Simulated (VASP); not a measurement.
# Ho: phonons from a supercell

Wanted: whether Ho is dynamically stable, and its vibrational spectrum. The start is a cell from a database of measured crystal structures.

Program: VASP 6.6.1. Level of theory: LDA, 4f electrons in the core; plane waves and PAW (Ho_3). Results are calculated unless marked as measured.

## (1) The structure

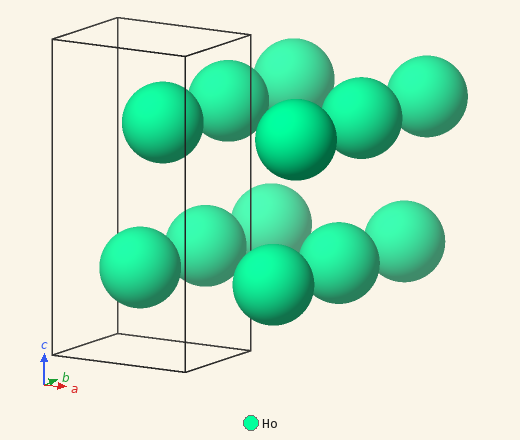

The cell as given, slightly off an axis (holmium green). 2×3×1 cells are drawn.

Structure file:

```xyz
2
Lattice="3.5773 0.0000 0.0000 -1.7887 3.0980 0.0000 0.0000 0.0000 5.6158" Properties=species:S:1:pos:R:3 pbc="T T T"
Ho    1.7887    1.0327    4.2119
Ho    0.0000    2.0654    1.4040
```

## (2) Relax the host

Cell and atoms are relaxed first, so that later runs start from this functional's own cell.

INCAR reads:

```
SYSTEM = Ho
PREC = Accurate
ENCUT = 350
EDIFF = 1E-06
NELM = 120
ISMEAR = 1
SIGMA = 0.15
LREAL = .FALSE.
ALGO = Normal
GGA = CA
NBANDS = 15
LASPH = .TRUE.
LORBIT = 11
LWAVE = .FALSE.
LCHARG = .FALSE.
KPAR = 4
IBRION = 2
NSW = 40
ISIF = 3
EDIFFG = -0.02
POTIM = 0.4
```

POSCAR reads:

```
Ho
1.0
    3.5773000000      0.0000000000      0.0000000000
   -1.7886500000      3.0980326770      0.0000000000
    0.0000000000      0.0000000000      5.6158000000
Ho
2
Direct
    0.6666666667      0.3333333333      0.7500000000
    0.3333333333      0.6666666667      0.2500000000
```

KPOINTS reads:

```
Automatic mesh
0
Gamma
11 11 6
0 0 0
```

PAW data sets: Ho_3 (PBE family, release 64).

On the command line:

```
> mpirun -np 4 vasp_std
```

The log of the run:

```text
[banner, memory and clock lines left out]
running    4 mpi-ranks, on    1 nodes
 distrk:  each k-point on    1 cores,    4 groups
 distr:  one band on    1 cores,    1 groups

 POSCAR found type information on POSCAR Ho
 POSCAR found :  1 types and       2 ions
|                                                                             |
|               ----> ADVICE to this user running VASP <----                  |
|                                                                             |
|     You enforced a specific xc type in the INCAR file but a different       |
|     [... a line on the potential file left out ...]
|     I HOPE YOU KNOW WHAT YOU ARE DOING!                                     |
|                                                                             |

 LDA part: xc-table for (Slater(with rela. corr.)+CA(PZ))
 , standard interpolation
 POSCAR, INCAR and KPOINTS ok, starting setup
 FFT: planning ... GRIDC
 FFT: planning ... GRID_SOFT
 FFT: planning ... GRID
 WAVECAR not read
 entering main loop
       N       E                     dE             d eps       ncg     rms          rms(c)
DAV:   1     0.474329660881E+02    0.47433E+02   -0.70675E+03  2295   0.859E+02
DAV:   2    -0.797808284987E+01   -0.55411E+02   -0.53827E+02  3047   0.357E+02
DAV:   3    -0.102321833968E+02   -0.22541E+01   -0.21710E+01  3308   0.479E+01
DAV:   4    -0.102740162181E+02   -0.41833E-01   -0.41701E-01  2942   0.675E+00
DAV:   5    -0.102748849037E+02   -0.86869E-03   -0.86822E-03  3339   0.108E+00    0.231E+01
DAV:   6    -0.102626316866E+02    0.12253E-01   -0.31989E-02  3257   0.198E+00    0.137E+01
DAV:   7    -0.102668475903E+02   -0.42159E-02   -0.56603E-02  3265   0.268E+00    0.304E-01
DAV:   8    -0.102662576565E+02    0.58993E-03   -0.38995E-03  2953   0.603E-01    0.554E-02
DAV:   9    -0.102662670063E+02   -0.93497E-05   -0.24302E-04  3012   0.155E-01    0.292E-02
DAV:  10    -0.102662639093E+02    0.30969E-05   -0.18212E-05  3241   0.413E-02    0.231E-02
DAV:  11    -0.102662639389E+02   -0.29561E-07   -0.56059E-07  1982   0.804E-03
   1 F= -.10266264E+02 E0= -.10267315E+02  d E =-.102663E+02
 curvature:   0.00 expect dE= 0.000E+00 dE for cont linesearch  0.000E+00
 trial: gam= 0.00000 g(F)=  0.413E-50 g(S)=  0.160E+00 ort = 0.000E+00 (trialstep = 0.100E+01)
 search vector abs. value=  0.160E+00
 bond charge predicted
       N       E                     dE             d eps       ncg     rms          rms(c)
DAV:   1    -0.109406957312E+02   -0.67443E+00   -0.10582E+01  2806   0.288E+01    0.447E+00
DAV:   2    -0.105450631130E+02    0.39563E+00   -0.10403E+00  2747   0.113E+01    0.209E+00
DAV:   3    -0.103530558392E+02    0.19201E+00   -0.45939E-01  3055   0.747E+00    0.851E-01
DAV:   4    -0.103537496117E+02   -0.69377E-03   -0.23990E-02  3043   0.156E+00    0.635E-01
DAV:   5    -0.103533968778E+02    0.35273E-03   -0.27019E-03  3012   0.506E-01    0.530E-02
DAV:   6    -0.103533230718E+02    0.73806E-04   -0.23319E-04  3428   0.171E-01    0.330E-02
DAV:   7    -0.103533098968E+02    0.13175E-04   -0.30921E-05  2961   0.507E-02    0.419E-03
DAV:   8    -0.103533099098E+02   -0.13079E-07   -0.15533E-06  2174   0.172E-02
   2 F= -.10353310E+02 E0= -.10353895E+02  d E =-.870460E-01
 trial-energy change:   -0.087046  1 .order   -0.083843   -0.160224   -0.007461
 step:   1.0432(harm=  1.0488)  dis= 0.00000  next Energy=   -10.353471 (dE=-0.872E-01)
 bond charge predicted
       N       E                     dE             d eps       ncg     rms          rms(c)
DAV:   1    -0.103545810402E+02   -0.12711E-02   -0.19809E-02  2852   0.119E+00    0.200E-01
DAV:   2    -0.103538412721E+02    0.73977E-03   -0.19924E-03  2864   0.520E-01    0.921E-02
DAV:   3    -0.103534726430E+02    0.36863E-03   -0.83618E-04  3125   0.325E-01    0.351E-02
DAV:   4    -0.103534732664E+02   -0.62336E-06   -0.45889E-05  2917   0.687E-02    0.265E-02
DAV:   5    -0.103534729805E+02    0.28591E-06   -0.50157E-06  2814   0.249E-02
   3 F= -.10353473E+02 E0= -.10354036E+02  d E =-.872090E-01
 curvature:  -0.52 expect dE=-0.695E-05 dE for cont linesearch -0.226E-05
 trial: gam=-0.00513 g(F)=  0.413E-50 g(S)=  0.134E-04 ort = 0.836E-03 (trialstep = 0.101E+01)
 search vector abs. value=  0.908E-05
 reached required accuracy - stopping structural energy minimisation
```

Wall time 10 s (4 MPI ranks of AMD EPYC 9R45, shared host); peak memory 0.54 GiB; 38 s of CPU time.

The logs omit lines about the potential files and the build; timing stands in the text.

OUTCAR, selected parts (step 2):

```text
ion  position               nearest neighbor table
   1  0.667  0.333  0.750-   2 3.49   2 3.49   2 3.49   2 3.49   2 3.49   2 3.49
   2  0.333  0.667  0.250-   1 3.49   1 3.49   1 3.49   1 3.49   1 3.49   1 3.49

  LATTYP: Found a hexagonal cell.
 ALAT       =     3.5773000000
 C/A-ratio  =     1.5698431778

 Subroutine GETGRP returns: Found 24 space group operations
 (whereof 12 operations were pure point group operations)

The static configuration has the point symmetry D_3d.
 The point group associated with its full space group is D_6h.

 Found     64 irreducible k-points:

   k-points           NKPTS =     64   k-points in BZ     NKDIM =     64   number of bands    NBANDS=     15

   dimension x,y,z NGX =    24 NGY =   24 NGZ =   36
   dimension x,y,z NGXF=    48 NGYF=   48 NGZF=   72

   ENCUT  =  350.0 eV  25.72 Ry    5.07 a.u.   5.46  5.46  8.57*2*pi/ulx,y,z

   NELECT =      18.0000    total number of electrons

 k-points in reciprocal lattice and weights: Automatic mesh
   0.00000000  0.00000000  0.00000000       0.001
   0.09090909  0.00000000  0.00000000       0.008
   0.18181818 -0.00000000  0.00000000       0.008
   0.27272727 -0.00000000  0.00000000       0.008
   0.36363636 -0.00000000  0.00000000       0.008
   0.45454545  0.00000000  0.00000000       0.008
   0.09090909  0.09090909  0.00000000       0.008
   0.18181818  0.09090909  0.00000000       0.017
   0.27272727  0.09090909  0.00000000       0.017
[...]
0.27272727  0.27272727  0.50000000       0.008
   0.36363636  0.27272727  0.50000000       0.008

 average (electrostatic) potential at core
       1 -32.9118       2 -32.9118

 E-fermi :   3.2548

 k-point     1 :       0.0000    0.0000    0.0000
  band No.  band energies     occupation
    ...
      4     -19.9746      2.00000
      5     -19.9746      2.00000
      6     -19.9088      2.00000
      7      -2.2484      2.00000
      8       0.8015      2.00000
      9       4.9387     -0.00000
     10       5.0910     -0.00000
     11       5.0910     -0.00000
     12       5.5693     -0.00000
     13       5.9013     -0.00000
    ...

 k-point     2 :       0.0909    0.0000    0.0000
  band No.  band energies     occupation
    ...
      4     -20.0266      2.00000
      5     -19.9804      2.00000
      6     -19.9205      2.00000
      7      -2.0249      2.00000
      8       1.0161      2.00000
      9       4.5956     -0.00000
     10       4.6141     -0.00000
     11       5.3031     -0.00000
     12       5.6444     -0.00000
     13       5.9462     -0.00000
    ...

 k-point     3 :       0.1818   -0.0000    0.0000
  band No.  band energies     occupation
    ...
      4     -20.1609      2.00000
      5     -19.9975      2.00000
      6     -19.9557      2.00000
      7      -1.3986      2.00000
      8       1.5617      2.00000
      9       3.8579     -0.00000
     10       3.8963     -0.00000
     11       5.1268     -0.00000
     12       5.7372     -0.00000
     13       5.7401     -0.00000
    ...

  Total       -0.0180959     -0.0180959      0.0064202      0.0000000      0.0000000      0.0000000
  in kB       -0.5156863     -0.5156863      0.1829577      0.0000000      0.0000000      0.0000000
  external PRESSURE =      -0.2828049 kB  Pullay stress =       0.0000000 kB

  energy-cutoff  :      350.00
  volume of cell :       56.22
      direct lattice vectors                 reciprocal lattice vectors
     3.466889239  0.000000000  0.000000000     0.288443019  0.166532655  0.000000000
    -1.733444619  3.002414153  0.000000000     0.000000000  0.333065310  0.000000000
     0.000000000 -0.000000000  5.401266112     0.000000000 -0.000000000  0.185141776

 POSITION                                       TOTAL-FORCE (eV/Angst)
 -----------------------------------------------------------------------------------
      1.73344      1.00080      4.05095         0.000000     -0.000000      0.000000
     -0.00000      2.00161      1.35032        -0.000000      0.000000      0.000000
 -----------------------------------------------------------------------------------
    total drift:                               -0.000000      0.000000     -0.000000

  FREE ENERGIE OF THE ION-ELECTRON SYSTEM (eV)
  ---------------------------------------------------
  free  energy   TOTEN  =       -10.3534729805 eV

  energy  without entropy=      -10.3551610546  energy(sigma->0) =      -10.35403567

 reached required accuracy - stopping structural energy minimisation

 total charge
# of ion       s       p       d       tot
------------------------------------------
    1        0.509   6.483   1.233   8.226
    2        0.509   6.483   1.233   8.226
--------------------------------------------------
tot          1.019  12.967   2.467  16.453

[... 3 further parts left out ...]
```

CONTCAR:

```
Ho
   1.00000000000000
     3.4668892386581178    0.0000000000000000    0.0000000000000000
    -1.7334446193290589    3.0024141528228667    0.0000000000000000
     0.0000000000000000   -0.0000000000000000    5.4012661116140404
  Ho
     2
Direct
     0.6666666667000030    0.3333333332999970    0.7500000000000000
     0.3333333332999970    0.6666666667000030    0.2500000000000000
```

The data set Ho_3 holds the 4f electrons frozen in the core, so no f bands or f moments appear. The k-mesh is coarse for a metal. The PAW data sets were made with PBE, a small mismatch for LDA. After so large a change of volume the plane waves of the start cell no longer fit, so the final stress carries a basis-set error. The run keeps the 24 symmetry operations of its start, so it cannot find a distortion of lower symmetry.

Step by step:

```
step  energy less that of the first step (eV)  largest force (eV/Å)  pressure (GPa)  volume (Å³)
   1                                   0.0000                0.0000           -4.26        62.24
   2                                  -0.0870                0.0000           -0.22        56.46
   3                                  -0.0872                0.0000           -0.03        56.22
```

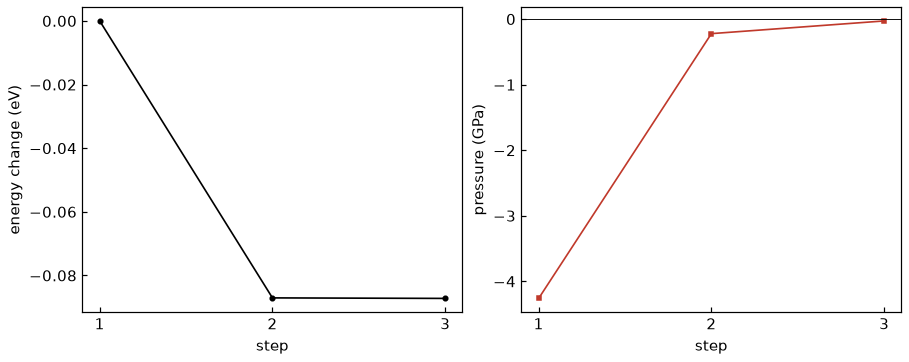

Energy and pressure along the relaxation.

```
conventional cell, symmetrised  before  after  change
                         a (Å)   3.577  3.467  -3.1 %
                         b (Å)   3.577  3.467  -3.1 %
                         c (Å)   5.616  5.401  -3.8 %
              volume (Å³/atom)   31.12  28.11  -9.7 %
```

Final coordinates:

```xyz
2
Lattice="3.4669 0.0000 0.0000 -1.7334 3.0024 0.0000 0.0000 0.0000 5.4013" Properties=species:S:1:pos:R:3 pbc="T T T"
Ho    1.7334    1.0008    4.0509
Ho    0.0000    2.0016    1.3503
```

Numbers from this step:

* electronic steps: 24
* electrons: 18
* free energy (TOTEN): -10.35 eV
* energy at zero smearing: -10.35 eV
* Fermi energy: 3.255 eV
* pressure: -0.02828 GPa
* metallic: yes

The run ended after 3 ionic steps, 0.087 eV below its first step, once forces and stress met EDIFFG = -0.02.

## (3) Relax the host again, on a new basis

The volume changed by more than 5 %, so the plane waves of the start no longer fit; a second relaxation removes that error.

Changes to INCAR since step 2:

```diff
@@ -17,3 +17,3 @@
 IBRION = 2
-NSW = 40
+NSW = 30
 ISIF = 3
```

POSCAR reads:

```
Ho
1.0
    3.4668892387      0.0000000000      0.0000000000
   -1.7334446193      3.0024141528      0.0000000000
    0.0000000000      0.0000000000      5.4012661116
Ho
2
Direct
    0.6666666667      0.3333333333      0.7500000000
    0.3333333333      0.6666666667      0.2500000000
```

KPOINTS is that of step 2.

On the command line:

```
> mpirun -np 4 vasp_std
```

The log of the run:

```text
[banner, memory and clock lines left out]
running    4 mpi-ranks, on    1 nodes
 distrk:  each k-point on    1 cores,    4 groups
 distr:  one band on    1 cores,    1 groups

 POSCAR found type information on POSCAR Ho
 POSCAR found :  1 types and       2 ions
 [... a notice as in an earlier step ...]

 LDA part: xc-table for (Slater(with rela. corr.)+CA(PZ))
 , standard interpolation
 POSCAR, INCAR and KPOINTS ok, starting setup
 FFT: planning ... GRIDC
 FFT: planning ... GRID_SOFT
 FFT: planning ... GRID
 WAVECAR not read
 entering main loop
       N       E                     dE             d eps       ncg     rms          rms(c)
DAV:   1     0.486478147186E+02    0.48648E+02   -0.69916E+03  2326   0.869E+02
DAV:   2    -0.814971803116E+01   -0.56798E+02   -0.54879E+02  3073   0.363E+02
DAV:   3    -0.103080814941E+02   -0.21584E+01   -0.20678E+01  3216   0.484E+01
DAV:   4    -0.103430016796E+02   -0.34920E-01   -0.34484E-01  2915   0.630E+00
DAV:   5    -0.103436379723E+02   -0.63629E-03   -0.63597E-03  3236   0.998E-01    0.248E+01
DAV:   6    -0.103435242813E+02    0.11369E-03   -0.27123E-02  3243   0.196E+00    0.148E+01
DAV:   7    -0.103534794645E+02   -0.99552E-02   -0.48409E-02  3223   0.266E+00    0.343E-01
DAV:   8    -0.103530056751E+02    0.47379E-03   -0.31484E-03  2890   0.550E-01    0.600E-02
DAV:   9    -0.103530113784E+02   -0.57034E-05   -0.21934E-04  3034   0.150E-01    0.287E-02
DAV:  10    -0.103530085455E+02    0.28329E-05   -0.14778E-05  3261   0.363E-02    0.215E-02
DAV:  11    -0.103530086437E+02   -0.98181E-07   -0.40907E-07  1933   0.683E-03
   1 F= -.10353009E+02 E0= -.10353571E+02  d E =-.103530E+02
 curvature:   0.00 expect dE= 0.000E+00 dE for cont linesearch  0.000E+00
 trial: gam= 0.00000 g(F)=  0.825E-49 g(S)=  0.677E-05 ort = 0.000E+00 (trialstep = 0.100E+01)
 search vector abs. value=  0.677E-05
 reached required accuracy - stopping structural energy minimisation
```

Run time: 5 s. Hardware: 4 MPI ranks; peak memory 0.49 GiB.

From OUTCAR (step 3):

```text
  LATTYP: Found a hexagonal cell.
 ALAT       =     3.4668892387
 C/A-ratio  =     1.5579575059

 Found     64 irreducible k-points:

   ENCUT  =  350.0 eV  25.72 Ry    5.07 a.u.   5.29  5.29  8.24*2*pi/ulx,y,z

   NELECT =      18.0000    total number of electrons

 E-fermi :   3.2547

 k-point     1 :       0.0000    0.0000    0.0000
  band No.  band energies     occupation
    ...
      4     -19.9757      2.00000
      5     -19.9757      2.00000
      6     -19.9100      2.00000
      7      -2.2484      2.00000
      8       0.8015      2.00000
      9       4.9386     -0.00000
     10       5.0908     -0.00000
     11       5.0908     -0.00000
     12       5.5690     -0.00000
     13       5.9010     -0.00000
    ...

 k-point     2 :       0.0909    0.0000    0.0000
  band No.  band energies     occupation
    ...
      4     -20.0277      2.00000
      5     -19.9815      2.00000
      6     -19.9217      2.00000
      7      -2.0248      2.00000
      8       1.0161      2.00000
      9       4.5954     -0.00000
     10       4.6140     -0.00000
     11       5.3029     -0.00000
     12       5.6441     -0.00000
     13       5.9460     -0.00000
    ...

  Total       -0.0066538     -0.0066538      0.0161888     -0.0000000      0.0000000     -0.0000000
  in kB       -0.1896148     -0.1896148      0.4613368     -0.0000000      0.0000000     -0.0000000
  external PRESSURE =       0.0273691 kB  Pullay stress =       0.0000000 kB

  energy-cutoff  :      350.00
  volume of cell :       56.22
      direct lattice vectors                 reciprocal lattice vectors
     3.466889239  0.000000000  0.000000000     0.288443019  0.166532655  0.000000000
    -1.733444619  3.002414153  0.000000000     0.000000000  0.333065310  0.000000000
     0.000000000  0.000000000  5.401266112     0.000000000  0.000000000  0.185141776

 POSITION                                       TOTAL-FORCE (eV/Angst)
 -----------------------------------------------------------------------------------
      1.73344      1.00080      4.05095         0.000000      0.000000      0.000000
     -0.00000      2.00161      1.35032        -0.000000      0.000000      0.000000
 -----------------------------------------------------------------------------------
    total drift:                                0.000000     -0.000000      0.000000

  FREE ENERGIE OF THE ION-ELECTRON SYSTEM (eV)
  ---------------------------------------------------
  free  energy   TOTEN  =       -10.3530086437 eV

  energy  without entropy=      -10.3546970824  energy(sigma->0) =      -10.35357146

 total charge
# of ion       s       p       d       tot
------------------------------------------
    1        0.509   6.483   1.234   8.227
    2        0.509   6.483   1.234   8.227
--------------------------------------------------
tot          1.019  12.967   2.467  16.453

[... 5 parts as in an earlier step ...]

[... 7 further parts left out ...]
```

CONTCAR:

```
Ho
   1.00000000000000
     3.4668892386999999    0.0000000000000000    0.0000000000000000
    -1.7334446192999999    3.0024141528000001    0.0000000000000000
     0.0000000000000000    0.0000000000000000    5.4012661116000000
  Ho
     2
Direct
     0.6666666667000030    0.3333333332999970    0.7500000000000000
     0.3333333332999970    0.6666666667000030    0.2500000000000000
```

Little changed from the start: no atom moved by 0.005 Å and no cell edge by 0.1 %.

Numbers from this step:

```yaml
electronic_steps: 11
pressure: 0.002737 GPa
```

The start already met the threshold, so nothing moved.

[end of part 1 of 4]

[Lines on the potential files, build, host, timing and source positions are cut from VASP's logs without a mark.]

[Logs are printed without paths, hosts, clocks, repeated set-up lines and the standing remarks that a program may print on its own settings, such as how far it seeks lower states.]

[Hosts, paths, dates, database ids (printed as entryN), source tags and the programs' standing remarks are cut or masked in the printed files.]

[Runs that stopped without an error message from VASP are left out.]
